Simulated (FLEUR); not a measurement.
**Collinear magnetic orders of Mn3GaC with FLEUR**

Does Mn3GaC prefer parallel or opposed moments?

Calculated with FLEUR MaX-R8.1; PBE; all-electron FLAPW, Dirac cores, scalar-relativistic bands.

**1. Set-up**

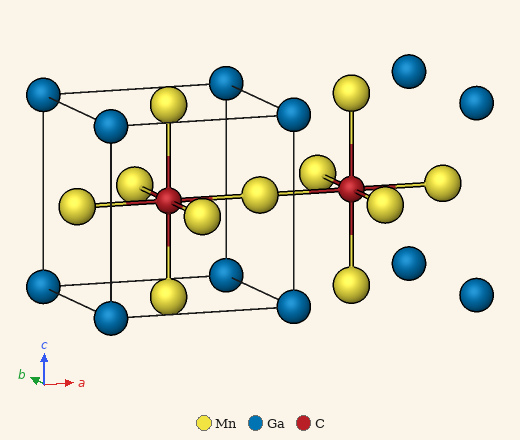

The starting structure, seen slightly off an axis (manganese yellow, gallium blue, carbon red). 2×1×1 cells are drawn. Some periodic images of atoms are drawn too.

As a file:

```xyz
5
Lattice="3.8960 0.0000 0.0000 0.0000 3.8960 0.0000 0.0000 0.0000 3.8960" Properties=species:S:1:pos:R:3 pbc="T T T"
Mn    0.0000    1.9480    1.9480
Mn    1.9480    0.0000    1.9480
Mn    1.9480    1.9480    0.0000
Ga    0.0000    0.0000    0.0000
C     1.9480    1.9480    1.9480
```

**2. Order 1, typed as ferro +++**

The parallel start is the test of whether parallel moments hold.

inpgen writes inp.xml from crystal.txt; cutoffs, mixing, functional, smearing and local orbitals are then set in the file. The k list default-1 (kpts.xml, not shown) is a Γ-centred 8×8×8 mesh; where the ranks do not divide the number of points, some are split in two of half the weight.

inp.xml reads:

```
<?xml version="1.0" encoding="UTF-8" standalone="no"?>
<fleurInput fleurInputVersion="0.39">
   <comment>
      Mn3GaC
   </comment>
   <calculationSetup>
      <cutoffs Kmax="4.4" Gmax="13.2" GmaxXC="13.2" numbands="0"/>
      <scfLoop itmax="90" minDistance="0.00002" maxIterBroyd="15" imix="Anderson" alpha="0.05" precondParam="0.0" spinf="2.0" sdNocoIR="T"/>
      <coreElectrons ctail="T" frcor="F" kcrel="0" coretail_lmax="0"/>
      <xcFunctional name="pbe" relativisticCorrections="F"/>
      <magnetism jspins="2"/>
      <soc l_soc="F" theta="0.0" phi="0.0" spav="F"/>
      <expertModes spex="0" secvar="F"/>
      <geometryOptimization l_f="F" forcealpha="1.0" forcemix="BFGS" epsdisp="0.00001" epsforce="0.00001"/>
      <ldaU l_linMix="F" mixParam="0.05" spinf="1.0"/>
   </calculationSetup>
   <cell>
      <bzIntegration valenceElectrons="62.0" mode="hist" fermiSmearingEnergy="0.00183747">
         <kPointListSelection listName="default-1"/>
         <xi:include xmlns:xi="http://www.w3.org/2001/XInclude" href="kpts.xml"> </xi:include>
      </bzIntegration>
      <xi:include xmlns:xi="http://www.w3.org/2001/XInclude" href="sym.xml"> </xi:include>
      <bulkLattice scale="1.0">
         <bravaisMatrix>
            <row-1>    7.3623729814415997     0.0000000000000000     0.0000000000000000</row-1>
            <row-2>    0.0000000000000000     7.3623729814415997     0.0000000000000000</row-2>
            <row-3>    0.0000000000000000     0.0000000000000000     7.3623729814415997</row-3>
         </bravaisMatrix>
      </bulkLattice>
   </cell>
   <atomSpecies>
      <species name="Manganese 3.502" element="Mn" atomicNumber="25">
         <mtSphere radius="2.29" gridPoints="757" logIncrement="0.016"/>
         <atomicCutoffs lmax="8" lnonsphr="6"/>
         <electronConfig flipSpins="F">
            <coreConfig>(1s1/2) (2s1/2) (2p1/2) (2p3/2)</coreConfig>
            <valenceConfig>(3s1/2) (3p1/2) (3p3/2) (4s1/2) (3d3/2) (3d5/2)</valenceConfig>
            <stateOccupation state="(3d3/2)" spinUp="1.251" spinDown="0.749"/>
            <stateOccupation state="(3d5/2)" spinUp="3.0" spinDown="0.0"/>
         </electronConfig>
         <energyParameters s="4" p="4" d="3" f="4"/>
         <lo type="SCLO" l="0" n="3" eDeriv="0"/>
         <lo type="SCLO" l="1" n="3" eDeriv="0"/>
      </species>
      <species name="Gallium (Ga)" element="Ga" atomicNumber="31">
         <mtSphere radius="2.78" gridPoints="919" logIncrement="0.014"/>
         <atomicCutoffs lmax="10" lnonsphr="8"/>
         <electronConfig flipSpins="F">
            <coreConfig>(1s1/2) (2s1/2) (2p1/2) (2p3/2) (3s1/2) (3p1/2) (3p3/2)</coreConfig>
            <valenceConfig>(4s1/2) (3d3/2) (3d5/2) (4p1/2) (4p3/2)</valenceConfig>
            <stateOccupation state="(4p1/2)" spinUp="0.166667" spinDown="0.166667"/>
            <stateOccupation state="(4p3/2)" spinUp="0.333333" spinDown="0.333333"/>
         </electronConfig>
         <energyParameters s="4" p="4" d="3" f="4"/>
      </species>
      <species name="Carbon (C)" element="C" atomicNumber="6">
         <mtSphere radius="1.3" gridPoints="431" logIncrement="0.024"/>
         <atomicCutoffs lmax="6" lnonsphr="4"/>
         <electronConfig flipSpins="F">
            <coreConfig>(1s1/2)</coreConfig>
            <valenceConfig>(2s1/2) (2p1/2) (2p3/2)</valenceConfig>
            <stateOccupation state="(2p1/2)" spinUp="0.333333" spinDown="0.333333"/>
            <stateOccupation state="(2p3/2)" spinUp="0.666667" spinDown="0.666667"/>
         </electronConfig>
         <energyParameters s="2" p="2" d="3" f="4"/>
      </species>
   </atomSpecies>
   <atomGroups>
      <atomGroup species="Manganese 3.502">
         <relPos label="                   1">.0000000000 1.000/2.000 1.000/2.000</relPos>
         <relPos label="                   2">1.000/2.000 .0000000000 1.000/2.000</relPos>
         <relPos label="                   3">1.000/2.000 1.000/2.000 .0000000000</relPos>
         <force calculate="T" relaxXYZ="TTT"/>
      </atomGroup>
      <atomGroup species="Gallium (Ga)">
         <relPos label="                   4">.0000000000 .0000000000 .0000000000</relPos>
         <force calculate="T" relaxXYZ="TTT"/>
      </atomGroup>
      <atomGroup species="Carbon (C)">
         <relPos label="                   5">1.000/2.000 1.000/2.000 1.000/2.000</relPos>
         <force calculate="T" relaxXYZ="TTT"/>
      </atomGroup>
   </atomGroups>
   <output dos="F" band="F" slice="F">
      <bandDOS minEnergy="-.5*Htr" maxEnergy="0.5*Htr" sigma="0.015" storeEVData="T"/>
      <plotting iplot="0" polar="F">
         <plot TwoD="T" vec1="  1.0  0.0  0.0" vec2="  0.0  1.0  0.0" vec3="  0.0  0.0  1.0" zero="  0.0  0.0  0.0" file="plot"/>
      </plotting>
      <moessbauerParams electricFieldGradient="F" isomerShift="F" coreHyperfine="F" valenceHyperfine="F"/>
   </output>
</fleurInput>
```

crystal.txt reads:

```
Mn3GaC
&input film=F cartesian=F /
3.89600000000  0.00000000000  0.00000000000
0.00000000000  3.89600000000  0.00000000000
0.00000000000  0.00000000000  3.89600000000
1.8897261246
1.0 1.0 1.0

5
25 0.00000000000  0.50000000000  0.50000000000 : 3.502
25 0.50000000000  0.00000000000  0.50000000000 : 3.502
25 0.50000000000  0.50000000000  0.00000000000 : 3.502
31 0.00000000000  0.00000000000  0.00000000000
6 0.50000000000  0.50000000000  0.50000000000

&kpt div1=8 div2=8 div3=8 gamma=T /
```

Command:

```sh
OMP_NUM_THREADS=1 inpgen -f crystal.txt > inpgen.log  # inp.xml is then edited as shown
OMP_NUM_THREADS=1 mpirun -n 8 fleur_MPI > fleur.log
```

The program printed:

```text
Welcome to FLEUR        (www.flapw.de)
      MaX-Release 8.1          (www.max-centre.eu)

 ========== k-point set info ==========
 Selected k-point list: default-1
 k-point list type: mesh
 0 x 0 x 0
 Number of k points: 40

 ------------Calculation Setup---------------------------
 Number of MPI-tasks      :            8
 Number of PE/node        :            8
 Number of OMP-threads    :            1
 k-points in parallel     :            8
 pe's per k-point         :            1
 No of k-point loops      :            5
 Eigenvalue solver        :       lapack
 Number of basis functions:          622
 Approximate size of matrices (H+S) per k-point:         0.006 GB
 --------------------------------------------------------
 Iteration:     1   Distance:      22.57227515 me/bohr^3
 Iteration:     2   Distance:      18.97884121 me/bohr^3
 Iteration:     3   Distance:       9.83001858 me/bohr^3
 Iteration:     4   Distance:       9.57274212 me/bohr^3
 Iteration:     5   Distance:       7.76359772 me/bohr^3
 Iteration:     6   Distance:       5.98537911 me/bohr^3
 Iteration:     7   Distance:       5.30160892 me/bohr^3
 Iteration:     8   Distance:       5.12774868 me/bohr^3
 Iteration:     9   Distance:       4.97291510 me/bohr^3
 Iteration:    10   Distance:       1.36023738 me/bohr^3
[... 18 iterations left out ...]
 Iteration:    29   Distance:       0.00064754 me/bohr^3
 Iteration:    30   Distance:       0.00062807 me/bohr^3
 Iteration:    31   Distance:       0.00046990 me/bohr^3
 Iteration:    32   Distance:       0.00040509 me/bohr^3
 Iteration:    33   Distance:       0.00021739 me/bohr^3
 Iteration:    34   Distance:       0.00020245 me/bohr^3
 Iteration:    35   Distance:       0.00020845 me/bohr^3
 Iteration:    36   Distance:       0.00013711 me/bohr^3
 Iteration:    37   Distance:       0.00005484 me/bohr^3
 Iteration:    38   Distance:       0.00001504 me/bohr^3

 ********************************************************************
 Run finished successfully
 Stop message:
   all done
 ********************************************************************

--- out.xml (last complete iteration) ---
<iteration numberForCurrentRun="   38" overallNumber="   38">
         [... left out ...]
         <bandgap value="0.0305773426" units="eV"/>
         <sumValenceSingleParticleEnergies value="-31.4716152202" units="Htr"/>
         <FermiEnergy value="0.4342479189" units="Htr"/>
         <valenceDensity>
            <mtCharges spin="1">
               <mtCharge atomType="1" total="7.9207703" s="1.1472289" p="3.1812179" d="3.5687162" f="0.0180082"/>
               <mtCharge atomType="2" total="6.2539362" s="0.5545946" p="0.5892408" d="5.0603015" f="0.0345919"/>
               <mtCharge atomType="3" total="0.8654328" s="0.3194345" p="0.5361358" d="0.0088943" f="0.0008514"/>
            </mtCharges>
            <mtCharges spin="2">
               <mtCharge atomType="1" total="5.9187224" s="1.1411954" p="3.1809452" d="1.5716343" f="0.0189275"/>
               <mtCharge atomType="2" total="6.4180784" s="0.5965037" p="0.7513109" d="5.0399396" f="0.0229119"/>
               <mtCharge atomType="3" total="0.9794272" s="0.3332069" p="0.6388354" d="0.0067642" f="0.0005651"/>
            </mtCharges>
            <spinDependentCharge spin="1" total="33.8719504" interstitial="2.9902704" mtSpheres="30.8816801"/>
            <spinDependentCharge spin="2" total="28.1280496" interstitial="2.9743769" mtSpheres="25.1536727"/>
            <totalCharge value="62.0000000000"/>
         </valenceDensity>
         [... left out ...]
         <allElectronCharges>
            <spinDependentCharge spin="1" total="58.8719504" interstitial="2.9904486" mtSpheres="55.8815019"/>
            <spinDependentCharge spin="2" total="53.1280496" interstitial="2.9745570" mtSpheres="50.1534925"/>
            <totalCharge value="111.9999999843"/>
         </allElectronCharges>
         <magneticMomentsInMTSpheres units="muBohr">
            <globalMagMoment atomType="1" vec="0.00000   0.00000   2.00205"/>
            <localMagMoment atomType="1" vec="0.00000   0.00000   2.00205"/>
            <globalMagMoment atomType="2" vec="0.00000   0.00000  -0.16414"/>
            <localMagMoment atomType="2" vec="0.00000   0.00000  -0.16414"/>
            <globalMagMoment atomType="3" vec="0.00000   0.00000  -0.11399"/>
            <localMagMoment atomType="3" vec="0.00000   0.00000  -0.11399"/>
         </magneticMomentsInMTSpheres>
         <moessbauerParams unitsHFF="kG" unitsIS="e/bohr^3" unitsEFG="Htr/bohr^2">
         </moessbauerParams>
         <totalEnergy value="    -5458.2015456525" units="Htr">
            <sumOfEigenvalues value="    -3136.6979935219">
               <coreElectrons value="-3105.2263783017"/>
               <valenceElectrons value="-31.4716152202"/>
            </sumOfEigenvalues>
            <densityCoulombPotentialIntegral value="-8367.8296526810"/>
            <densityEffectivePotentialIntegral value="-8676.8806424364"/>
            <chargeDenXCDenIntegral value="-238.0731348158"/>
            <FockExchangeEnergyValence value="0.0000000000"/>
            <FockExchangeEnergyCore value="0.0000000000"/>
            <atomTypeDependentContributions atomType="1">
               <electronNucleiInteractionDifferentMTs value="4143.3413156123"/>
               <MadelungTerm value="-32.6545604231"/>
            </atomTypeDependentContributions>
            <atomTypeDependentContributions atomType="2">
               <electronNucleiInteractionDifferentMTs value="2345.6366311087"/>
               <MadelungTerm value="-8.7490930340"/>
            </atomTypeDependentContributions>
            <atomTypeDependentContributions atomType="3">
               <electronNucleiInteractionDifferentMTs value="41.0866808706"/>
               <MadelungTerm value="-4.9279523621"/>
            </atomTypeDependentContributions>
            <tkbTimesEntropy value="0.0018267125"/>
            <freeEnergy value="-5458.2033723650"/>
            <extrapolationTo0K value="-5458.2024590088"/>
         </totalEnergy>
         <densityConvergence units="me/bohr^3">
            <chargeDensity spin="1" distance="0.0000108280"/>
            <chargeDensity spin="2" distance="0.0000084086"/>
            <overallChargeDensity distance="0.0000150398"/>
            <spinDensity distance="0.0000122355"/>
         </densityConvergence>
      </iteration>
```

Wall time 1.8 min (8 MPI ranks of Intel Xeon Platinum 8488C (Sapphire Rapids), shared host); peak memory 0.65 GiB; 14 min of CPU time.

Spin moment in the muffin-tin sphere by atom:

```csv
atom,spin moment in the muffin-tin sphere (μB)
Mn1,2.00
Mn2,2.00
Mn3,2.00
Ga4,-0.16
C5,-0.11
```

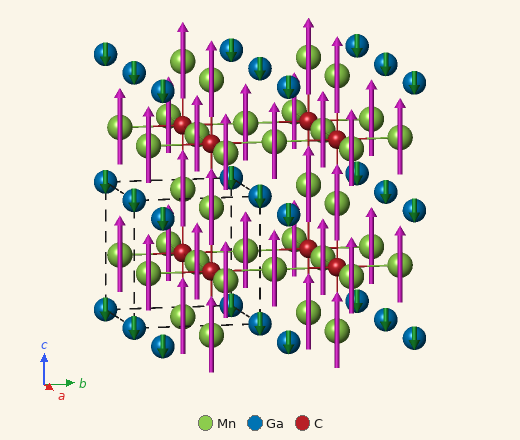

Spin moment in the muffin-tin sphere as arrows, the longest 2.00 μB. Up and down stand for the sign. Arrows give size and sign along the axis of quantisation, drawn up and down the page. Each arrow also spans its atom, so small moments look longer than they are. The two directions have two colours. 2×2×2 cells are drawn. Some periodic images of atoms are drawn too.

This step gave:

| Property | Result |
| --- | --- |
| free energy | -148525.2802 eV |
| program's band gap on this mesh (in a metal only a level spacing) | 0.03058 eV |
| magnetization | 5.744 μB |
| final state | ferromagnetic, with opposed induced moments |

After 38 cycles the largest moment stands at 2.00 μB.

(Part 1 of 4 ends here.)

[Logs and program files are shortened in this print: banners, set-up blocks, solver, clock and traceback lines can be left out without a mark of their own.]

[Logs are printed without paths, hosts, clocks, repeated set-up lines and the standing remarks that a program may print on its own settings, such as how far it seeks lower states.]

[Hosts, paths, dates, database ids (printed as entryN), source tags and the programs' standing remarks are cut or masked in the printed files.]

[Where a cell is said to come from a database of computed structures, the database is the Materials Project.]
